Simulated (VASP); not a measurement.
Consider CaS (Oldhamite), space group Fm-3m.

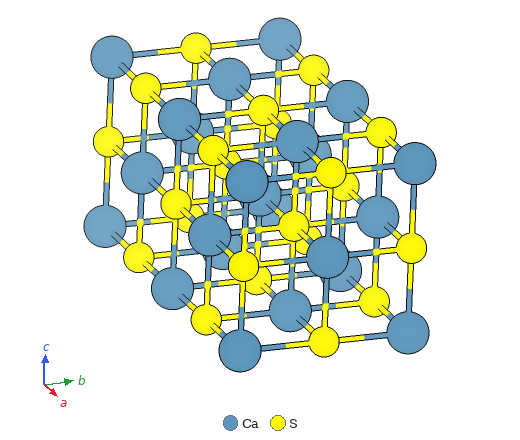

The structure (calcium blue, sulfur yellow). 2×1×1 conventional cells are drawn. Some periodic images of atoms are drawn too.

Symmetry: Fm-3m, No. 225, cubic system. The conventional cell has a = 5.686 Å, b = 5.686 Å, c = 5.686 Å, α = 90.00°, β = 90.00°, γ = 90.00°. Ca has 6 S at 2.84 Å nearest. S has 6 Ca at 2.84 Å nearest. Farther neighbours and most contacts between anions are not listed.

```xyz
2
Lattice="0.0000 2.8430 2.8430 2.8430 0.0000 2.8430 2.8430 2.8430 0.0000" Properties=species:S:1:pos:R:3 pbc="T T T"
Ca    0.0000    0.0000    0.0000
S     2.8430    2.8430    2.8430
```

Computed with VASP 6.6.1: PBE; plane waves and PAW (Ca_sv, S). Settings: PAW datasets (Ca_sv, S), PAW release PBE 64, 11×11×11 k-mesh, ENCUT 400 eV, ISMEAR 0, SIGMA 0.01 eV.

The database entry behind the starting cell differs from later determinations by our own check (0.1 to 0.3 % short, probably kX units), so it need not match the best structure at ambient conditions.

**Question.** Give the Born effective charge at this level of theory.

Neutrality makes the Born charges add up to zero. The most electronegative element, S, alone carries negative charge. Mean Born effective charge: Ca1 2.36, S2 -2.36 e.

Born effective charge (e), principal values of the symmetric part by kind of site:

| atom | atoms with these values | low | middle | high | mean |
| --- | --- | --- | --- | --- | --- |
| Ca1 | 1 | 2.36 | 2.36 | 2.36 | 2.36 |
| S2 | 1 | -2.36 | -2.36 | -2.36 | -2.36 |

In full for S2:

```
-2.36  0.00  0.00
 0.00 -2.36  0.00
 0.00  0.00 -2.36
```

Cost of the run (VASP, dielectric response, PBE, CaS, 2 atoms, k-mesh 11×11×11, cutoff 400 eV): 81 s of wall time on 4 MPI ranks of Intel Xeon 6975P-C (Granite Rapids), shared host.

[Lines on the potential files, build, host, timing and source positions are cut from VASP's logs without a mark.]

[Logs are printed without paths, hosts, clocks, repeated set-up lines and the standing remarks that a program may print on its own settings, such as how far it seeks lower states.]

[Hosts, paths, dates, database ids (printed as entryN), source tags and the programs' standing remarks are cut or masked in the printed files.]
